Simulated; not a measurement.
# CH2O: vertical energies of changing the electron count, by script

Wanted for CH2O: vertical energies of changing the electron count. SMILES: C=O.

Program: an electronic-structure code through its Python package. Level of theory: PBE/aug-cc-pVDZ. These are calculated values, not measurements.

**Experimental background.**

Formaldehyde is a planar molecule in its electronic ground state, X̃ ¹A₁. The ground-state rotational constants from earlier work, based on microwave frequencies and combination differences, are A″ = 281970.572 ± 0.024 MHz, B″ = 38836.0455 ± 0.0013 MHz and C″ = 34002.2034 ± 0.0012 MHz, as quoted in [1]. A fit to the Doppler-limited ultraviolet 2₀¹4₀³ band of the vapour at 293 K and 50 Pa gives 281970.85 ± 0.27, 38836.53 ± 0.27 and 34002.67 ± 0.16 MHz [1]. The two sets differ by less than 0.5 MHz, though for C″ this is about three times the fit uncertainty; the earlier set is the more precise. All these constants include zero-point motion. Those of the equilibrium structure are higher, by roughly 1 % for A and less for B and C.

The near-ultraviolet absorption leads to the Ã ¹A₂ state, which is pyramidal at equilibrium. Laser absorption at 293 K places the origin of the 2₀¹4₀³ band at 30340.08 cm⁻¹ and that of the 2₀²4₀¹ band at 919120592 ± 48 MHz, where the uncertainty is that of the fit only and the absolute accuracy is about 600 MHz [1]. Both upper levels carry quanta of C=O stretching and out-of-plane bending, so neither origin is a vertical or a 0–0 excitation energy. The upper-state constants A′, B′ and C′ are 246402.8 ± 4.0, 33158.0 ± 1.9 and 30268.8 ± 2.3 MHz for the level 2¹4³, and 259111.6 ± 4.3, 32952.3 ± 3.3 and 29764.4 ± 3.9 MHz for 2²4¹ [1]. Data at the high-wavenumber end were excluded from the 2₀¹4₀³ fit because line positions there were strongly perturbed [1].

Dual-comb spectroscopy of the vapour, at a resolution of 50 GHz, identified individual rovibronic transitions at 873.8, 874.6 and 875.4 THz (each ± 0.1 THz) in the 4₀³ band, and at 884.5 ± 0.2, 885.3 ± 0.2 and 886.2 ± 0.1 THz in the 2₀¹4₀¹ band [2]. These are not band maxima.

Photoionization of the gas, made by pyrolysis of paraformaldehyde, gives an appearance energy of 10.88 ± 0.04 eV for H₂CO⁺, from a linear extrapolation at threshold [3]. The source finds it in excellent agreement with the literature ionization energy [3].

The vibrational frequencies come from molecules in cold solids. In an argon matrix at 11 K, formaldehyde from irradiated methanol ice has its C=O stretch at 1742.1 cm⁻¹ and its CH₂ scissoring mode at 1499.1 cm⁻¹ [5]. Formaldehyde ice at 15 K absorbs near 1727 cm⁻¹ and at 1499 and 1253 cm⁻¹ [4]; the last band is probably the CH₂ rock. Formaldehyde formed from OCS and hydrogen atoms on amorphous water ice at 10 K has bands at 1720 and 1500 cm⁻¹ [6]. The C=O stretch is thus 15 to 22 cm⁻¹ lower in the ices than in argon, presumably through stronger intermolecular interactions, while the scissoring mode hardly moves. For the C=O stretch, the argon value is the closest of these to the free molecule. Harmonic frequencies for both modes lie higher than the observed fundamentals, by roughly 30 cm⁻¹, because of anharmonicity.

Sources

[1] "Spectroscopy of formaldehyde in the 30140-30790cm^-1 range" (2008, arXiv:0804.0207)
[2] "Broadband near-ultraviolet dual comb spectroscopy" (2023, arXiv:2312.07038)
[3] "Experimental Characterization of the Isomer-Selective Generation of the Astrochemically Relevant Hydroxymethylene Radical Cation (HCOH•+/DCOH•+)" (2024, doi:10.1021/acs.jpclett.4c02374)
[4] "H-atom addition and abstraction reactions in mixed CO, H2CO and CH3OH ices: an extended view on complex organic molecule formation" (2016, arXiv:1606.01049)
[5] "VIZSLA -- Versatile Ice Zigzag Sublimation Setup for Laboratory Astrochemistry" (2021, arXiv:2107.00445)
[6] "Successive H-atom addition to solid OCS on compact amorphous solid water" (2021, arXiv:2109.02296)

Compared below:

From “Experimental Characterization of the Isomer-Selective Generation of the Astrochemically Relevant Hydroxymethylene Radical Cation (HCOH•+/DCOH•+)”, 2024, pmc:11533223, for the gas of CH2O: ionisation energy 10.88 ± 0.04 eV.

The runs below are set against these values where they give the same quantity.

## (1) The structure

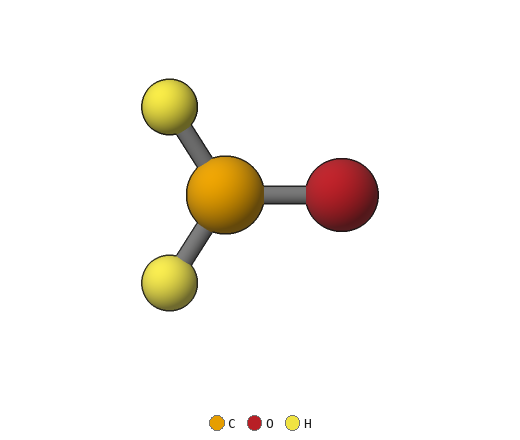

The starting structure, viewed from a chosen angle; carbon amber, oxygen red, hydrogen yellow.

The script holds or builds the structure itself.

## (2) Script

The input, ip.py:

```python
import dft
from rdkit import Chem
from rdkit.Chem import AllChem


def single_point(molecule, charge=0, unpaired=0):
    calc = (
        molecule.calculation()
        .basis(gaussian='aug-cc-pVDZ')
        .functional('PBE')
    )
    if charge:
        calc = calc.charge(charge)
    if unpaired:
        calc = calc.spin('collinear', total=unpaired)
    return calc.run().report['free_energy_ev']

rd = Chem.AddHs(Chem.MolFromSmiles('C=O'))
AllChem.EmbedMolecule(rd, randomSeed=790)
AllChem.UFFOptimizeMolecule(rd)
ch2o = dft.Crystal.molecule()
for atom, xyz in zip(rd.GetAtoms(), rd.GetConformer().GetPositions()):
    ch2o = ch2o.atom(atom.GetSymbol(), xyz.round(5).tolist())

parent = single_point(ch2o, 0, 0)
cation = single_point(ch2o, 1, 1)
print(f'E(N)   = {parent:.5f} eV')
print(f'E(N-1) = {cation:.5f} eV  (1 unpaired)')
print(f'vertical ionisation energy {cation - parent:.3f} eV')
anion = single_point(ch2o, -1, 1)
print(f'E(N+1) = {anion:.5f} eV  (1 unpaired)')
print(f'vertical electron affinity {parent - anion:.3f} eV' + ('' if anion < parent else ' (unbound in this basis)'))
print(f'fundamental gap IP - EA = {cation + anion - 2 * parent:.3f} eV')
```

## (3) The calls as engine input

The engine receives this input (first run):

```yaml
crystal:
  periodic: [false, false, false]
  atoms:
    - { symbol: C, position_ang: [-0.03348, 0.00433, 0.00037] }
    - { symbol: O, position_ang: [1.17581, -0.15222, -0.01306] }
    - { symbol: H, position_ang: [-0.69175, -0.85742, 0.00536] }
    - { symbol: H, position_ang: [-0.45058, 1.0053, 0.00732] }
basis:
  gaussian:
    orbitals: aug-cc-pVDZ
hamiltonian:
  xc: pbe
```

## (4) Running it

Command:

```sh
> python ip.py
```

What it wrote:

```text
E(N)   = -3112.60296 eV
E(N-1) = -3101.84665 eV  (1 unpaired)
vertical ionisation energy 10.756 eV
E(N+1) = -3112.18722 eV  (1 unpaired)
vertical electron affinity -0.416 eV (unbound in this basis)
fundamental gap IP - EA = 11.172 eV
```

Wall time 15 s (1 thread of Arm Neoverse V1, shared host); peak memory 0.24 GiB.

## (5) Inputs of later runs

The engine's inputs for the other runs:

Run 2, against run 1:

```diff
@@ -12,0 +13,4 @@
+magnetization:
+  spin_polarized: true
+  initial_magnetization: 1.0
+total_charge: 1.0
```

Run 3, against run 1:

```diff
@@ -12,0 +13,4 @@
+magnetization:
+  spin_polarized: true
+  initial_magnetization: 1.0
+total_charge: -1.0
```

## (6) Run by run

One row for each of the 3 runs:

| run | system | unpaired or total moment | energy (eV) | <S²> | SCF cycles | CPU time (s) |
| --- | --- | --- | --- | --- | --- | --- |
| 1 | CH2O | not set | -3112.6030 | 0.00 | 14 | 0.78 |
| 2 | CH2O, charge +1 | 1 | -3101.8466 | 0.76 | 16 | 1.3 |
| 3 | CH2O, charge -1 | 1 | -3112.1872 | 0.75 | 111 | 12 |

Totals carry meaning only in balanced differences at one level of theory.

## (7) Outcome

| quantity | value |
| --- | --- |
| vertical ionisation energy | 10.756 eV |
| vertical electron affinity | -0.416 eV |
| runs compared | 3 |

The ionisation energy is a difference of two total energies at the neutral geometry. Against the measured ionisation energy of CH2O, 10.88 eV (“Experimental Characterization of the Isomer-Selective Generation of the Astrochemically Relevant Hydroxymethylene Radical Cation (HCOH•+/DCOH•+)”, 2024, pmc:11533223), the calculated 10.76 eV is off by -1.1 %. The calculated value is vertical, at the geometry of the script. The added electron isn't bound in this basis, so the negative affinity reflects the basis as much as the molecule. At this unrelaxed geometry removing an electron costs 10.76 eV and an added one is unbound in this basis (by 0.42 eV). Caveats:
- The geometry is a force-field or estimated start, not a minimum of this method, and the basis set is short of its limit. All parts are taken at fixed geometry, without zero-point energy. At an unrelaxed start these energies can be a whole eV from those at the minimum, and a small affinity can change sign.
- A negative electron affinity means that the anion is unbound here; its size hangs on the basis and tends to about zero as the basis grows, and so does its part in any gap built on it.
